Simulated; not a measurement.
# Si_i (6-fold void) in SiO2 (P3_221), charge +1

Aim: the structure, spin and electronic states of Si_i (6-fold void) in SiO2 (P3_221) with charge +1. The model is a cell of 72 host atoms with 1 Si put in.

Main program and level: unnamed code; plane-wave PAW DFT, PBEsol; relaxation and single points of a defect supercell at fixed charge in a uniform background.

## 1. The starting structure

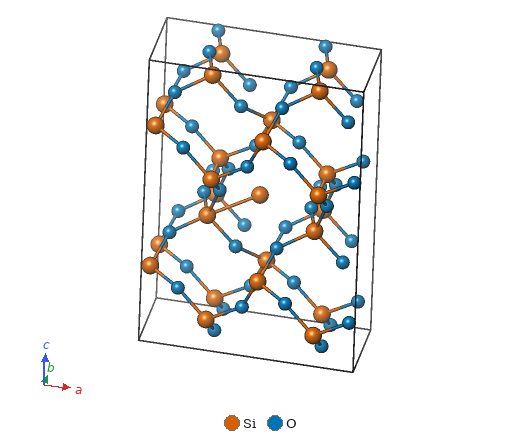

Start, viewed slightly off an axis; silicon orange, oxygen blue.

The cell holds 73 atoms: 25 Si and 48 O. Its edges and angles: a = 9.896 Å, b = 9.896 Å, c = 10.882 Å, α = 90.0°, β = 90.0°, γ = 120.0°. It derives from SiO2 (space group P3_221). Nearest the centre at fractional (0.463, 0.173, 0.405): Si73 at 0.00 Å, O9 at 2.18 Å, Si3 at 2.18 Å, O17 at 2.19 Å, O40 at 2.19 Å, O23 at 2.19 Å, O7 at 2.37 Å, O43 at 2.63 Å. The cell carries charge +1.

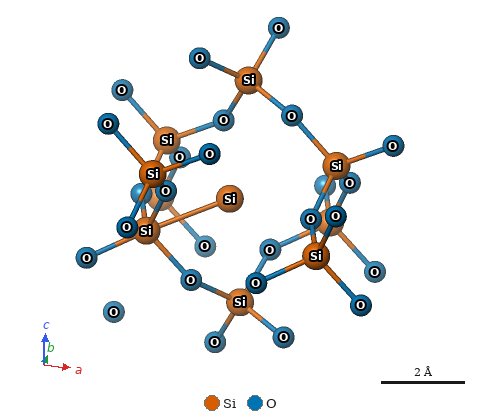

The atoms within 5 Å of the centre. Bonds to atoms that aren't drawn are left out.

As a file:

```xyz
73
Lattice="9.8960 0.0000 0.0000 -4.9480 8.5702 0.0000 0.0000 0.0000 10.8825" Properties=species:S:1:pos:R:3 pbc="T T T"
Si   -1.1637    2.0156    1.8137
Si    1.3103    2.2695    0.0000
Si    2.3274    0.0000    3.6275
O    -1.0931    3.1412    2.9807
O     0.7930    3.6611    4.7945
O     0.3002    1.7678    1.1670
O     1.3809    1.1438    4.2742
O     2.7742    2.5173    0.6467
O     3.2670    0.6239    2.4605
Si   -1.1637    2.0156    7.2550
Si    1.3103    2.2695    5.4412
Si    2.3274    0.0000    9.0687
O    -1.0931    3.1412    8.4220
O     0.7930    3.6611   10.2357
O     0.3002    1.7678    6.6082
O     1.3809    1.1438    9.7155
O     2.7742    2.5173    6.0880
O     3.2670    0.6239    7.9017
Si   -3.6377    6.3007    1.8137
Si   -1.1637    6.5546    0.0000
Si   -0.1466    4.2851    3.6275
O    -3.5671    7.4263    2.9807
O    -1.6810    7.9462    4.7945
O    -2.1738    6.0529    1.1670
O    -1.0931    5.4289    4.2742
O     0.3002    6.8024    0.6467
O     0.7930    4.9090    2.4605
Si   -3.6377    6.3007    7.2550
Si   -1.1637    6.5546    5.4412
Si   -0.1466    4.2851    9.0687
O    -3.5671    7.4263    8.4220
O    -1.6810    7.9462   10.2357
O    -2.1738    6.0529    6.6082
O    -1.0931    5.4289    9.7155
O     0.3002    6.8024    6.0880
O     0.7930    4.9090    7.9017
Si    3.7843    2.0156    1.8137
Si    6.2583    2.2695    0.0000
Si    7.2754    0.0000    3.6275
O     3.8549    3.1412    2.9807
O     5.7410    3.6611    4.7945
O     5.2481    1.7678    1.1670
O     6.3288    1.1438    4.2742
O     7.7221    2.5173    0.6467
O     8.2149    0.6239    2.4605
Si    3.7843    2.0156    7.2550
Si    6.2583    2.2695    5.4412
Si    7.2754    0.0000    9.0687
O     3.8549    3.1412    8.4220
O     5.7410    3.6611   10.2357
O     5.2481    1.7678    6.6082
O     6.3288    1.1438    9.7155
O     7.7221    2.5173    6.0880
O     8.2149    0.6239    7.9017
Si    1.3103    6.3007    1.8137
Si    3.7843    6.5546    0.0000
Si    4.8014    4.2851    3.6275
O     1.3809    7.4263    2.9807
O     3.2670    7.9462    4.7945
O     2.7742    6.0529    1.1670
O     3.8549    5.4289    4.2742
O     5.2481    6.8024    0.6467
O     5.7410    4.9090    2.4605
Si    1.3103    6.3007    7.2550
Si    3.7843    6.5546    5.4412
Si    4.8014    4.2851    9.0687
O     1.3809    7.4263    8.4220
O     3.2670    7.9462   10.2357
O     2.7742    6.0529    6.6082
O     3.8549    5.4289    9.7155
O     5.2481    6.8024    6.0880
O     5.7410    4.9090    7.9017
Si    3.7235    1.4854    4.4089
```

Known beforehand: the electronic dielectric constant, (2.49, 2.49, 2.52), and the static one, (4.62, 4.62, 4.85), from a response run on this crystal (DFPT, PBEsol) at that run's own cell.

The cell's shortest repeat is 9.9 Å.

The run is spin-polarised, with the moment locked to 1 μB.

## 2. Geometry, PBEsol

Each atom starts 0.05 Å or so off its site in a random direction. Forces are taken at one point at (¼, ¼, ¼). The cell holds 1 electron fewer than the neutral one, with a uniform background that keeps it neutral on the whole. The electron count is odd, so at least one spin is unpaired; this run locks the moment at 1 μB.

qp1_M1.relax/input.yaml reads:

```yaml
crystal:
  lattice:
    - [4.94798667, 0.0, 0.0]
    - [-2.47399333, 4.28508215, 0.0]
    - [0.0, 0.0, 5.44123921]
  atoms:
    - { symbol: Si, position: [0.0, 0.47037431, 0.33333333] }
    - { symbol: Si, position: [0.52962569, 0.52962569, 0.0] }
    - { symbol: Si, position: [0.47037431, 0.0, 0.66666667] }
    - { symbol: O, position: [0.1456078, 0.73306497, 0.54780649] }
    - { symbol: O, position: [0.58745717, 0.8543922, 0.88113982] }
    - { symbol: O, position: [0.26693503, 0.41254283, 0.21447315] }
    - { symbol: O, position: [0.41254283, 0.26693503, 0.78552685] }
    - { symbol: O, position: [0.8543922, 0.58745717, 0.11886018] }
    - { symbol: O, position: [0.73306497, 0.1456078, 0.45219351] }
  supercell: [2, 2, 2]
  defects:
    - { interstitial: { symbol: Si, position: [0.462931, 0.173328, 0.405135] } }
total_charge: 1
basis:
  ecutwfc: 420
  xc_grid: 2
hamiltonian:
  xc: pbesol
kpoints:
  mp_grid: { grid: [1, 1, 1], shift: [0.25, 0.25, 0.25] }
magnetization:
  spin_polarized: true
  initial_magnetization: 1
  spin_locking: { lock_magnetization: hard }
scf:
  occupations: { method: fixed }
  max_iter: 80
output:
  forces: true
  charged_corrections: { epsilon: [2.49, 2.49, 2.52], static_epsilon: [4.62, 4.62, 4.85] }
relax:
  f_tol: 0.02
  max_steps: 80
  random_displacement: { amplitude: 0.05, seed: 8656 }
checkpoint:
  write: "../qp1_M1.relax.run"
  compress: false
  write_wavefunctions: true
  write_every: 100000
```

Started as:

```
$ dft run input.yaml --threads 8 --pin off --max-ram 22609MiB --backend cpu --events-out ev --progress --plain --runs-dir out
```

Numbers of over 12 decimals in the logs are rounded to 6 here.

Log:

```text
[... repeated set-up lines and file paths are left out, and long positions are rounded to six places ...]
Engine: dft, aarch64-unknown-linux-gnu
Pseudopotentials: kind: paw
Pseudopotential: Si, paw, valence charge 4, recommended cutoff 420 eV (normal), Si.paw
Pseudopotential: O, paw, valence charge 6, recommended cutoff 420 eV (normal), O.paw
Functional definition: PBEsol
  exchange = pbesol_x
  correlation = pbesol_c
Crystal: 73 atoms, lattice volume = 922.944 Å³
Basis set: ecut = 420 eV, 18049 PW (Γ), exchange–correlation on 144×144×150 points (8 copies of the dense FFT grid, shifted against one another)
Bands: 267, of which v1, the nominal top of the filled ones, is band 194 counted from 1 (193 counted from 0)
Symmetry: 1 space group operations
k-points: 1
Non-local potential: Si, projectors of the file, l = 0: 2, l = 1: 2, l = 2: 2
Non-local potential: O, projectors of the file, l = 0: 2, l = 1: 2, l = 2: 1
PAW form: soft (Blöchl's): semilocal exchange-correlation on the pseudo side does not see the compensation charge
PAW frozen core: Si, regenerated for the run's functional, and the local potential with it (the file was generated under x = pbe(κ = 0.804, μ = 0.219515), c = pbe(β = 0.066725))
PAW frozen core: O, regenerated for the run's functional, and the local potential with it (the file was generated under x = pbe(κ = 0.804, μ = 0.219515), c = pbe(β = 0.066725))
PAW one-centre angular grid: Si, 110 points (default); XC on 64 Gauss nodes
PAW one-centre angular grid: O, 110 points (default); XC on 64 Gauss nodes
Initial density: superposition of atomic densities (chi_scale 0.1, normalization cell, long waves kept (reshape's long-wave potential 0.33 eV rms))
Starting moments: Σ|m| = 1 μB on 73 of 73 sites
Initial wavefunctions: pseudopotential atomic-orbital guess
Functional: x = pbesol(κ = 0.804, μ = 0.123457), c = pbesol(β = 0.046)
SCF iter   1: F=—  HF=-42574.476517 eV  |F-HF|=—  |Δ(HF+E_count)|=         —  Δρ=6.24e-2 (↑6.21e-2 ↓6.24e-2)  dr2=1.32e2  dr2_m=1.52e-1  M=1.000 μB ∫|m|=1.038 μB  β_m=0.30  ethr=3.10e-3  ⟨swp⟩=4.0  Hψ=1740  notcnv=0  defer=142
preconditioner: auto → Resta (q_TF=auto, 2.360 Å⁻¹)  ε∞=3.2  [insulator: Δε(μ)=1.402 eV  Ē_g=14.082 eV  n_scr=212 (ndim 8)  ℏωp=20.9 eV  f_vac=0.005  ε∞_Penn≈3.2]
spin=Collinear: Resta preconditioning applied to the charge; magnetization (m = ρ↑ − ρ↓) channel mixes plain (no charge-response kernel on spin).
SCF iter   2: F=—  HF=-42542.892546 eV  |F-HF|=—  |Δ(HF+E_count)|=    3.16e1  Δρ=2.95e-2 (↑2.95e-2 ↓2.95e-2)  dr2=3.03e1  dr2_m=7.93e-2  M=1.000 μB ∫|m|=1.034 μB  β_m=0.42  ethr=3.10e-3  ⟨swp⟩=3.0  Hψ=949  notcnv=0  defer=143
SCF iter   3: F=—  HF=-42535.543940 eV  |F-HF|=—  |Δ(HF+E_count)|=    7.35e0  Δρ=1.29e-2 (↑1.29e-2 ↓1.27e-2)  dr2=3.16e0  dr2_m=1.51e-2  M=1.000 μB ∫|m|=1.060 μB  β_m=0.68  ethr=3.10e-3  ⟨swp⟩=2.5  Hψ=842  notcnv=0  defer=143
SCF iter   4: F=—  HF=-42535.334848 eV  |F-HF|=—  |Δ(HF+E_count)|=   2.09e-1  Δρ=1.49e-3 (↑1.49e-3 ↓1.44e-3)  dr2=8.46e-2  dr2_m=1.64e-4  M=1.000 μB ∫|m|=1.062 μB  β_m=0.73  ethr=8.16e-4  ⟨swp⟩=4.0  Hψ=870  notcnv=0  defer=143
SCF iter   5: F=—  HF=-42535.378129 eV  |F-HF|=—  |Δ(HF+E_count)|=   4.33e-2  Δρ=8.16e-4 (↑7.75e-4 ↓8.16e-4)  dr2=2.02e-2  dr2_m=3.69e-5  M=1.000 μB ∫|m|=1.061 μB  β_m=0.74  ethr=2.18e-5  ⟨swp⟩=3.0  Hψ=867  notcnv=0  defer=143
SCF iter   6: F=—  HF=-42535.391308 eV  |F-HF|=—  |Δ(HF+E_count)|=   1.32e-2  Δρ=2.96e-4 (↑2.96e-4 ↓2.93e-4)  dr2=2.52e-3  dr2_m=4.31e-6  M=1.000 μB ∫|m|=1.060 μB  β_m=0.79  ethr=5.22e-6  ⟨swp⟩=3.0  Hψ=792  notcnv=0  defer=143
SCF iter   7: F=—  HF=-42535.393328 eV  |F-HF|=—  |Δ(HF+E_count)|=   2.02e-3  Δρ=8.64e-5 (↑8.52e-5 ↓8.64e-5)  dr2=2.33e-4  dr2_m=2.22e-7  M=1.000 μB ∫|m|=1.060 μB  β_m=0.78  ethr=6.50e-7  ⟨swp⟩=2.0  Hψ=858  notcnv=0  defer=143
SCF iter   8: F=—  HF=-42535.393600 eV  |F-HF|=—  |Δ(HF+E_count)|=   2.72e-4  Δρ=4.33e-5 (↑4.33e-5 ↓4.29e-5)  dr2=5.33e-5  dr2_m=9.08e-8  M=1.000 μB ∫|m|=1.060 μB  β_m=0.73  ethr=6.02e-8  ⟨swp⟩=2.0  Hψ=784  notcnv=0  defer=143
SCF iter   9: F=-42535.393647 eV  HF=-42535.393641 eV  |F-HF|=6.68e-6  |Δ(HF+E_count)|=   4.03e-5  Δρ=9.29e-6 (↑9.29e-6 ↓9.24e-6)  dr2=2.96e-6  dr2_m=6.28e-9  M=1.000 μB ∫|m|=1.060 μB  ethr=2.58e-9  ⟨swp⟩=2.5  Hψ=1618  notcnv=0
SCF 1 converged in 9 iterations: F = -42535.393647 eV  dr2 = 2.96e-6
  greatest PAW one-centre occupation: 0.869 electrons in one spin orbital (limit 2), on the O atom at site 6 (counted from 0), in its partial waves of l = 0
relax step   1: F+E_penalty+E_count = -42535.39364726 eV  Δ(F+E_penalty+E_count) = +0.000e0 eV  max|allowed force component| = 5.011e0 eV/Å  Δτ_max = 0.0000 Å  (9 SCF iters, dr2 threshold 1.00e-5 eV, accepted)
[... the SCF cycles and remarks between the steps are left out from here to the last step ...]
relax step   2: F+E_penalty+E_count = -42538.26601141 eV  Δ(F+E_penalty+E_count) = -2.872e0 eV  max|allowed force component| = 3.107e0 eV/Å  Δτ_max = 0.1199 Å  (6 SCF iters, dr2 threshold 1.00e-4 eV, accepted)
relax step   3: F+E_penalty+E_count = -42539.97566305 eV  Δ(F+E_penalty+E_count) = -1.710e0 eV  max|allowed force component| = 1.404e0 eV/Å  Δτ_max = 0.2000 Å  (7 SCF iters, dr2 threshold 1.00e-4 eV, accepted)
relax step   4: F+E_penalty+E_count = -42540.44272205 eV  Δ(F+E_penalty+E_count) = -4.671e-1 eV  max|allowed force component| = 7.287e-1 eV/Å  Δτ_max = 0.2000 Å  (6 SCF iters, dr2 threshold 1.00e-4 eV, accepted)
relax step   5: F+E_penalty+E_count = -42540.27605804 eV  Δ(F+E_penalty+E_count) = +1.667e-1 eV  max|allowed force component| = 1.565e0 eV/Å  Δτ_max = 0.2000 Å  (6 SCF iters, dr2 threshold 1.00e-4 eV, rejected (line search))
relax step   6: F+E_penalty+E_count = -42540.59724207 eV  Δ(F+E_penalty+E_count) = -1.545e-1 eV  max|allowed force component| = 1.594e-1 eV/Å  Δτ_max = 0.0876 Å  (10 SCF iters, accepted)
relax step   7: F+E_penalty+E_count = -42540.60585676 eV  Δ(F+E_penalty+E_count) = -8.615e-3 eV  max|allowed force component| = 2.060e-1 eV/Å  Δτ_max = 0.1000 Å  (8 SCF iters, dr2 threshold 1.59e-6 eV, accepted)
relax step   8: F+E_penalty+E_count = -42540.62740141 eV  Δ(F+E_penalty+E_count) = -2.154e-2 eV  max|allowed force component| = 1.205e-1 eV/Å  Δτ_max = 0.0351 Å  (6 SCF iters, dr2 threshold 2.65e-6 eV, accepted)
relax step   9: F+E_penalty+E_count = -42540.64340505 eV  Δ(F+E_penalty+E_count) = -1.600e-2 eV  max|allowed force component| = 7.905e-2 eV/Å  Δτ_max = 0.0678 Å  (7 SCF iters, dr2 threshold 4.97e-6 eV, accepted)
relax step  10: F+E_penalty+E_count = -42540.64908681 eV  Δ(F+E_penalty+E_count) = -5.682e-3 eV  max|allowed force component| = 5.563e-2 eV/Å  Δτ_max = 0.0428 Å  (7 SCF iters, dr2 threshold 2.14e-6 eV, accepted)
relax step  11: F+E_penalty+E_count = -42540.65051141 eV  Δ(F+E_penalty+E_count) = -1.425e-3 eV  max|allowed force component| = 2.573e-2 eV/Å  Δτ_max = 0.0307 Å  (7 SCF iters, dr2 threshold 1.33e-6 eV, accepted)
SCF iter   1: F=—  HF=-42540.653218 eV  |F-HF|=—  |Δ(HF+E_count)|=         —  Δρ=4.00e-4 (↑4.00e-4 ↓4.00e-4)  dr2=3.53e-3  dr2_m=1.23e-5  M=1.000 μB ∫|m|=1.091 μB  β_m=0.30  ethr=8.74e-6  ⟨swp⟩=5.0  Hψ=1061  notcnv=0  defer=143
SCF iter   2: F=—  HF=-42540.652684 eV  |F-HF|=—  |Δ(HF+E_count)|=   5.34e-4  Δρ=2.90e-4 (↑2.90e-4 ↓2.90e-4)  dr2=1.88e-3  dr2_m=6.47e-6  M=1.000 μB ∫|m|=1.091 μB  β_m=0.65  ethr=9.12e-7  ⟨swp⟩=1.0  Hψ=550  notcnv=0  defer=143
SCF iter   3: F=—  HF=-42540.652150 eV  |F-HF|=—  |Δ(HF+E_count)|=   5.34e-4  Δρ=5.46e-5 (↑5.46e-5 ↓5.43e-5)  dr2=5.93e-5  dr2_m=3.21e-8  M=1.000 μB ∫|m|=1.091 μB  β_m=0.60  ethr=4.86e-7  ⟨swp⟩=2.0  Hψ=725  notcnv=0  defer=137
SCF iter   4: F=—  HF=-42540.650984 eV  |F-HF|=—  |Δ(HF+E_count)|=   1.17e-3  Δρ=2.29e-5 (↑2.29e-5 ↓2.22e-5)  dr2=8.12e-6  dr2_m=1.60e-8  M=1.000 μB ∫|m|=1.091 μB  β_m=0.80  ethr=1.53e-8  ⟨swp⟩=2.0  Hψ=769  notcnv=0  defer=134
SCF iter   5: F=—  HF=-42540.650987 eV  |F-HF|=—  |Δ(HF+E_count)|=   2.28e-6  Δρ=9.14e-6 (↑9.14e-6 ↓9.02e-6)  dr2=1.85e-6  dr2_m=7.23e-10  M=1.000 μB ∫|m|=1.091 μB  β_m=0.70  ethr=2.10e-9  ⟨swp⟩=3.0  Hψ=761  notcnv=0  defer=134
SCF iter   6: F=—  HF=-42540.650986 eV  |F-HF|=—  |Δ(HF+E_count)|=   6.42e-7  Δρ=2.60e-6 (↑2.60e-6 ↓2.54e-6)  dr2=1.75e-7  dr2_m=9.33e-11  M=1.000 μB ∫|m|=1.091 μB  β_m=0.80  ethr=4.77e-10  ⟨swp⟩=2.0  Hψ=787  notcnv=0  defer=134
SCF iter   7: F=-42540.650986 eV  HF=-42540.650986 eV  |F-HF|=5.82e-11  |Δ(HF+E_count)|=   3.40e-8  Δρ=1.13e-6 (↑1.12e-6 ↓1.13e-6)  dr2=3.71e-8  dr2_m=1.65e-11  M=1.000 μB ∫|m|=1.091 μB  ethr=2.58e-11  ⟨swp⟩=4.0  Hψ=1507  notcnv=0
SCF 12 converged in 7 iterations: F = -42540.650986 eV  dr2 = 3.71e-8
relax step  12: F+E_penalty+E_count = -42540.65098602 eV  Δ(F+E_penalty+E_count) = -4.746e-4 eV  max|allowed force component| = 1.972e-2 eV/Å  Δτ_max = 0.0110 Å  (7 SCF iters, accepted)
NSCF: frozen V_eff on 1 k-points
the band table was solved once a step of the walk had ended and its energy, with any forces and stress, was formed, with the checks that follow a solve (2862 applications of the Hamiltonian). They found nothing against the state; [...]
SCF converged after 7 iterations
Stability checked in part: among states of this total moment the steps that led to this state did not find it unstable. No probe was made; neither looks for a lower state of another moment (fixed_total_moment; see scf.lower_state_search)
Magnetization: 1.0000 μB (194.0000 up, 193.0000 down)
Absolute magnetization: 1.0955 μB (∫|ρ↑−ρ↓|, with the PAW one-centre terms)
Spin contamination: 0.0051 ħ² per cell (⟨S²⟩ above its minimum at these occupations)
Per-site moments (μB) at R_I (Å): [(8.91639291097445e-6, 0.666680), (2.5817829114797076e-5, 0.665194), (0.00480147, 0.671738), [... 70 left out ...]
Free energy (F): -42540.650986 eV
Harris-Foulkes:  -42540.650986 eV  (|F-HF|=5.82e-11)
Internal energy: -42540.650986 eV  (E = F + TS)
E sigma→0 (E₀):  -42540.650986 eV
Fermi energy:    5.885751 (↑ 5.885751, ↓ 3.743208) eV
--- Per-component energies (eV) ---
  E_band       = -1640.399549
  E_kinetic    = 9645.969942
  E_local      = -23492.010114  (includes V_loc(G=0)·N_el)
  E_nonlocal   = 2926.433947
  E_hartree    = 8398.607708
  E_xc         = -4883.410394
  E_vxc        = -5684.027280  (∫ρ·V_xc dr)
  E_paw        = -19835.889363  (= ΣΔE_a)
  E_vpaw       = -1834.115692  (= ΣTr[D̂ρ^β])
  E_aug_tail   = 0.123968  (compensation charges beyond the density's cutoff)
  E_ewald      = -15302.959517
  E_core_change = 2.482836  (= ΣΔE_core)
  E_smearing   = -0.000000  (= −TS)
  E_closure    = -0.000000  (closes the sum)
  E_deformation_potential = 11.967645  (in the stress; not in F)
  Σ components = -42540.650986   (vs F -42540.650986, Δ=0.00e0)
--- Forces (eV/Å), atoms counted from 1 ---
  atom   1  Si     0.00372504     0.00488387     0.00194017
  atom   2  Si     0.00624496    -0.00317732    -0.01054600
  atom   3  Si    -0.01093330    -0.00517417     0.01635107
  [... 3 atoms left out ...]
  atom   7  O      0.00289866    -0.00578371    -0.00368698
  [... 1 atom left out ...]
  atom   9  O      0.01286452     0.00589511    -0.01038973
  [... 7 atoms left out ...]
  atom  17  O     -0.00406758     0.00556428     0.00301360
  [... 5 atoms left out ...]
  atom  23  O      0.00769605     0.00102454    -0.00661425
  [... 13 atoms left out ...]
  atom  37  Si    -0.00264663    -0.00727319    -0.01972044
  [... 2 atoms left out ...]
  atom  40  O     -0.00486320    -0.00590323    -0.00060525
  [... 2 atoms left out ...]
  atom  43  O     -0.00406175    -0.01511830     0.00173474
  [... 7 atoms left out ...]
  atom  51  O     -0.00130872    -0.00473232    -0.00215345
  [... 21 atoms left out ...]
  atom  73  Si     0.00480958     0.00249586     0.01876200
  max |Σ_I F_I| component: 4.80e-5 eV/Å
--- Charged-cell corrections in eV (Makov–Payne, q = +1.000 e, ε = [4.620, 4.620, 4.850]) ---
  F (periodic)     = -42540.650986  (uncorrected; the corrections below are reported, never added to it)
  E_corr1          = +0.447357  (monopole, q²α_M/2ε̄L, of the cell on which ε is isotropic)
  F Makov-Payne    = -42540.203629  (F + E_corr1; no measured alignment; for a localised charge, not one spread in a band: unchecked)
  no potential alignment in this run, which stands beside a crystal: run the host's input off dft write-host-input, and read the two finished runs by dft place-levels (neither reads a slab, a wire or a sheet, whose cell leaves a vacuum)
--- Band table (eV) ---
  k-point 0 ↑: bands = ["-17.1136", "-16.8930", "-16.5095", "-16.3464", [... 259 left out ...] "14.1643", "14.2150", "14.2392", "14.2762"]
  k-point 0 ↓: bands = ["-17.0837", "-16.8774", "-16.4921", "-16.3388", [... 259 left out ...] "14.1845", "14.2489", "14.2557", "14.2891"]
--- Relaxed structure (12 steps of the walk, 11 accepted, 0 SCFs on fresh bases) ---
  F+E_penalty+E_count = -42540.65098602 eV   max|allowed force component| = 1.972e-2 eV/Å
  atoms:
    - { symbol: Si, position: [-0.004153, 0.231384, 0.159988] }
    - { symbol: Si, position: [0.269786, 0.278907, -0.006114] }
    - { symbol: Si, position: [0.217734, -0.011072, 0.330001] }
    [... 3 atoms left out ...]
    - { symbol: O, position: [0.179208, 0.111858, 0.402300] }
    [... 1 atom left out ...]
    - { symbol: O, position: [0.333315, 0.065036, 0.207401] }
    [... 7 atoms left out ...]
    - { symbol: O, position: [0.431037, 0.269793, 0.545986] }
    [... 5 atoms left out ...]
    - { symbol: O, position: [0.258197, 0.891249, 0.429401] }
    [... 13 atoms left out ...]
    - { symbol: Si, position: [0.483464, 0.223892, 0.157403] }
    [... 2 atoms left out ...]
    - { symbol: O, position: [0.567624, 0.338214, 0.286556] }
    [... 2 atoms left out ...]
    - { symbol: O, position: [0.740791, 0.132821, 0.403091] }
    [... 7 atoms left out ...]
    - { symbol: O, position: [0.665026, 0.230734, 0.625437] }
    [... 21 atoms left out ...]
    - { symbol: Si, position: [0.499562, 0.182141, 0.416239] }
```

It took 6.7 min on 8 threads of Arm Neoverse V2, shared host; peak memory 2.8 GiB; 23 min of CPU time.

(Part 1 of 2 ends here.)

[Logs are printed without paths, hosts, clocks, repeated set-up lines and the standing remarks that a program may print on its own settings, such as how far it seeks lower states.]

[Hosts, paths, dates, database ids (printed as entryN), source tags and the programs' standing remarks are cut or masked in the printed files.]

[A defect's name tells the site on which it was built; relaxed atoms can leave that site.]

[For some hosts the program warned that the k-mesh of the response run may be too coarse for force constants and the static dielectric constant; such warnings are not shown here.]
